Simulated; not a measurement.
# SnTe (Fm-3m): phonons up a ladder of methods, part 3 of 3

Wanted: the same phonon run on SnTe (Fm-3m) at several levels of theory.

DFT PBEsol, scalar-relativistic, plane waves, PAW (the session's first sound run).

So far, highest optical mode at the zone centre (no LO-TO term) (cm⁻¹): step 4 (phonons at this level, cutoff 420 eV, spin none, PBEsol, PAW) -22.6; step 6 (LDA, PAW, cell volume -2.5 %) -18.5; step 8 (PBE, PAW, cell volume +6.1 %) -67.4; step 10 (r2SCAN, PAW, cell volume +4.1 %, cutoff 500 eV) -62.8.

The database entry behind the starting cell differs from later determinations by our own check (about 0.3 % short), so it need not match the best structure at ambient conditions.

**11. Relaxation at the next level, cutoff 420 eV, spin spin-orbit**

PBE is the common GGA; it tends to give cells a little large. Spin-orbit coupling is switched on, since it can soften modes where heavy elements set the states near the gap or the Fermi level. The cell is relaxed at this level first, starting from the base cell; the level goes from PBEsol, PAW to PBE+SOC, PAW. More than one thing changes, so a shift can't be laid on one alone.

This step: DFT PBE, spin-orbit coupling, plane waves, PAW.

input.yaml

```yaml
crystal:
  lattice:
    - [0.0, 3.1442028973, 3.1442028973]
    - [3.1442028973, 0.0, 3.1442028973]
    - [3.1442028973, 3.1442028973, 0.0]
  atoms:
    - { symbol: Sn, position: [0.0, 0.0, 0.0] }
    - { symbol: Te, position: [0.5, 0.5, 0.5] }
kpoints:
  mp_grid: { grid: [8, 8, 8] }
hamiltonian:
  xc: pbe
  pseudopotentials: { kind: paw_fr }
scf:
  occupations: { method: gaussian, width: 0.01 }
output:
  forces: true
  stress: true
  eigenvalues: true
  write_density: true
  write_potential: true
  elf: true
  volumetric_format: npy
magnetization:
  noncollinear: true
  spin_orbit: true
relax:
  adjacent_minimum: "off"
  f_tol: 0.001
  max_steps: 60
  cell: { stress_tol: 0.01 }
```

Started as:

```console
$ dft run input.yaml --threads 4 --pin off --max-ram 16384MiB --backend cpu --events-out ev --progress --plain --runs-dir out
```

Numbers of over 12 decimals in the logs are rounded to 6 here.

Log:

```text
[...]
non-collinear run that drives no moment, with spin-orbit: no starting moment large enough to seed its density (crystal.atoms[].spin), no starting occupations that ask for one, no magnetisation constraint and no magnetic field, so the semilocal B_xc is pinned to zero
Crystal: 2 atoms, lattice volume = 62.167 Å³
[...]
k-point 28: bands = [... 26 lower, 4.4819, 4.4819, 8.0977, 8.0977, 9.7667, 9.7667, 13.3993, 13.3993, ... 4 higher]
--- Relaxed structure (4 steps of the walk, 4 accepted, 1 SCFs on fresh bases) ---
[...]
cell:  # Å, volume = 65.8160 Å³
    - [0, 3.204551, 3.204551]
    - [3.204551, 0, 3.204551]
    - [3.204551, 3.204551, 0]
  atoms:
    - { symbol: Sn, position: [0, 0, 0] }
    - { symbol: Te, position: [0.500000, 0.500000, 0.500000] }
[key lines of the parts left out:]
SCF converged after 7 iterations
Magnetization: |M| = 0.0000 μB,  M = (+0.0000, +0.0000, +0.0000) μB
Free energy (F): -13009.596400 eV
Fermi energy:    8.913874 eV
P = ⅓ Tr σ = -0.0014 GPa (-0.014 kbar)
```

Wall time 22 s (4 threads of Arm Neoverse V1, shared host); peak memory 0.65 GiB.

Relaxation path:

| step | energy less that of the first step (eV) | largest force component (eV/Å) | pressure (GPa) | volume (Å³) |
| --- | --- | --- | --- | --- |
| 1 | 0.0000 | 0.0000 | 2.63 | 62.17 |
| 2 | -0.0248 | 0.0000 | -0.72 | 67.05 |
| 3 | -0.0278 | 0.0000 | -0.07 | 65.94 |
| 4 | -0.0278 | 0.0000 | 0.00 | 65.82 |
| 5* | -0.0284 | 0.0000 | 0.00 | 65.82 |

Relaxation steps marked * repeat the geometry before them on a plane-wave basis chosen anew for their cell, so energy and pressure can jump there.

Forces are held to the 48 operations that the run works with; a distortion that breaks them can't arise in this run.

| conventional cell, symmetrised | before | after | change |
| --- | --- | --- | --- |
| a (Å) | 6.288 | 6.409 | +1.9 % |
| b (Å) | 6.288 | 6.409 | +1.9 % |
| c (Å) | 6.288 | 6.409 | +1.9 % |
| volume (Å³/atom) | 31.08 | 32.91 | +5.9 % |

The relaxed structure:

```xyz
2
Lattice="0.0000 3.2046 3.2046 3.2046 0.0000 3.2046 3.2046 3.2046 0.0000" Properties=species:S:1:pos:R:3 pbc="T T T"
Sn    0.0000    0.0000    0.0000
Te    3.2046    3.2046    3.2046
```

The volume is 32.91 Å³/atom, +5.9 % against the base level.

**12. Phonons at this level, cutoff 420 eV, spin spin-orbit**

Phonons at this level's own cell.

input.yaml, the sections that differ from step 11:

```yaml
crystal:
  lattice:
    - [0.0, 3.2045511675, 3.2045511675]
    - [3.2045511675, 0.0, 3.2045511675]
    - [3.2045511675, 3.2045511675, 0.0]
  atoms:
    - { symbol: Sn, position: [0.0, 0.0, 0.0] }
    - { symbol: Te, position: [0.5, 0.5, 0.5] }
output:
  eigenvalues: true
phonons:
  method: dfpt
# kpoints, hamiltonian, scf, magnetization: as in step 11
# relax: removed
```

Log:

```text
[...]
Crystal: 2 atoms, lattice volume = 65.816 Å³
Basis set: ecut = 420 eV, 1243 PW (Γ), exchange–correlation on 64×64×64 points (8 copies of the dense FFT grid, shifted against one another)
Bands: 38, of which v1, the nominal top of the filled ones, is band 30 counted from 1 (29 counted from 0)
Symmetry: 48 space group operations + 48 with time reversal
[...]
k-point 2: bands = [... 26 lower, 7.2797, 7.2797, 8.0150, 8.0150, 10.1257, 10.1257, 10.6933, 10.6933, ... 4 higher]
  k-point 58: bands = [... 26 lower, 4.4819, 4.4819, 8.0977, 8.0977, 9.7667, 9.7667, 13.3993, 13.3993, ... 4 higher]
[...]
ASR residual: 1.820e-4 → 0.000e0 eV/Å²; symmetrization residual: 1.001e-4 eV/Å²
  ASR residual per site (eV/Å²): 1.82e-4 1.29e-4
  Γ frequencies (cm⁻¹): -53.27 -53.27 -53.27 0.00 0.00 0.00
[...]
[key lines of the parts left out:]
SCF converged after 9 iterations
Magnetization: |M| = 0.0000 μB,  M = (+0.0000, +0.0000, +0.0000) μB
Free energy (F): -13009.596400 eV
Fermi energy:    8.913874 eV
```

The job ended after 34 s (4 threads; peak memory 1.3 GiB; 2.1 min of CPU time).

The highest optical mode at the zone centre (no LO-TO term) is -53.3 cm⁻¹, -30.7 cm⁻¹ against the base run, at a volume +5.9 % from the base.

**13. Side by side**

Times are for 4 threads of Arm Neoverse V1, shared host. Results by setting:

| no. | level | highest optical mode at the zone centre (no LO-TO term) (cm⁻¹) | volume per atom (Å³) | time | memory (GiB) |
| --- | --- | --- | --- | --- | --- |
| 1 | PBEsol, PAW | -22.62 | 31.08 | 6.3 s | 0.55 |
| 2 | LDA, PAW | -18.5 | 30.31 | 6.6 s | 0.52 |
| 3 | PBE, PAW | -67.4 | 32.97 | 6.7 s | 0.56 |
| 4 | r2SCAN, PAW | -62.75 | 32.37 | 29 s | 1.8 |
| 5 | PBE+SOC, PAW | -53.27 | 32.91 | 34 s | 1.3 |

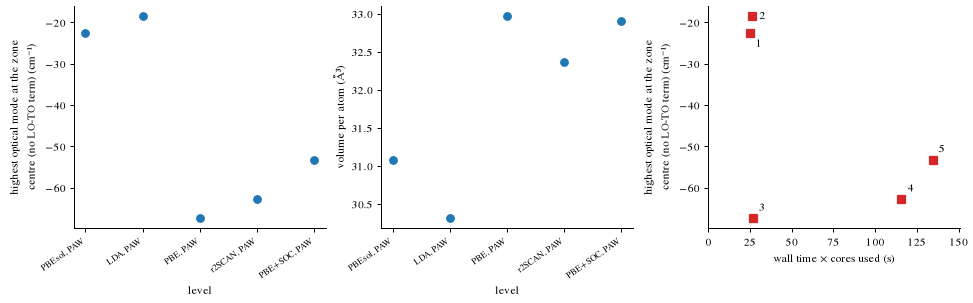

The series as plots; the last panel sets the first result against cost, with the runs numbered as in the table.

**14. What came out**

```
highest optical mode at the zone centre (no LO-TO term), PBEsol, PAW  : -22.6 cm⁻¹
highest optical mode at the zone centre (no LO-TO term), LDA, PAW     : -18.5 cm⁻¹
highest optical mode at the zone centre (no LO-TO term), PBE, PAW     : -67.4 cm⁻¹
highest optical mode at the zone centre (no LO-TO term), r2SCAN, PAW  : -62.8 cm⁻¹
highest optical mode at the zone centre (no LO-TO term), PBE+SOC, PAW : -53.3 cm⁻¹
```

In words: No cheaper rung comes within 2 % of the dearest one (PBE+SOC, PAW, -53 cm⁻¹) in this frequency. Cost alone does not say which rung is right; that takes a measurement or a higher method. Across the rungs the highest optical mode at the zone centre (no LO-TO term) spans -67 cm⁻¹ (PBE, PAW) to -18 cm⁻¹ (LDA, PAW), a spread of 216.2 % of the base value, while the cell spans 30.31 (LDA, PAW) to 32.97 Å³/atom (PBE, PAW). The structure has imaginary modes at every level. The phonon runs cost from 23 s (PBEsol, PAW) to 2.1 min (PBE+SOC, PAW) of CPU time. These are harmonic frequencies at zero temperature: anharmonic shifts, linewidths and thermal expansion are left out.

[Logs are printed without paths, hosts, clocks, repeated set-up lines and the standing remarks that a program may print on its own settings, such as how far it seeks lower states.]

[Hosts, paths, dates, database ids (printed as entryN), source tags and the programs' standing remarks are cut or masked in the printed files.]
